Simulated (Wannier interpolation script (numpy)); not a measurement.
# The intrinsic spin Hall effect of CaCd

CaCd (space group Pm3̄m, No. 221); a = 3.809 Å. The run is a PBE calculation with spin–orbit coupling in Quantum ESPRESSO; Wannier functions (4 × 4 × 4 k-points) carry it to the 84 × 84 × 84 points of the sum, with Fermi occupations at 100 K. Here σ^z_xy means spin along z carried along x by a field along y, in units of (ħ/e) S/cm; papers that use ħ/2e print twice the number. In this cubic crystal one number holds for every such set of perpendicular axes, up to the sign.

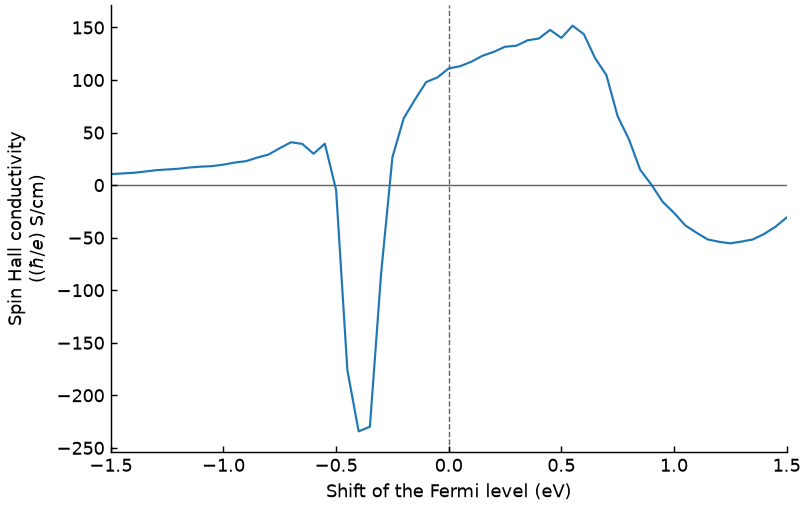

The spin Hall conductivity of the neutral crystal, at zero shift, is 111 (ħ/e) S/cm. Within 0.1 eV to either side it lies between 98 and 117 (ħ/e) S/cm. The sign changes at about −0.50, −0.25 and +0.90 eV. The curve lies farthest from zero at −0.40 eV, with −234 (ħ/e) S/cm. The unnamed code, with its own potentials, gives 117 (ħ/e) S/cm for the same cell. Small kinks in the curve can come from the finite mesh. Shifting the Fermi level leaves the bands as they are, which real doping does only roughly. This is the intrinsic part alone; skew scattering and side jump are left out. The run says nothing on whether this crystal structure is the stable one.

Wall times in the study that this comes from, which may hold more runs than are used here (PBE, spin-orbit, CaCd, 2 atoms, cutoff 1183.7 eV), on shared hosts:

| program | run | k-mesh | hardware | wall time |
| --- | --- | --- | --- | --- |
| Quantum ESPRESSO's pw.x | SCF | 6×6×6 | 2 MPI ranks of Arm Neoverse V2 | 90 s |
| Quantum ESPRESSO's pw.x | states at fixed density | 4×4×4 | 2 MPI ranks of Arm Neoverse V2 | 8.9 min |
| Wannier interpolation script | sums over meshes up to 84×84×84 | 4×4×4 | 2 threads of Arm Neoverse V2 | 57 s |

Each time is that of one step. Some steps read the files of earlier runs, which need not all be listed here.
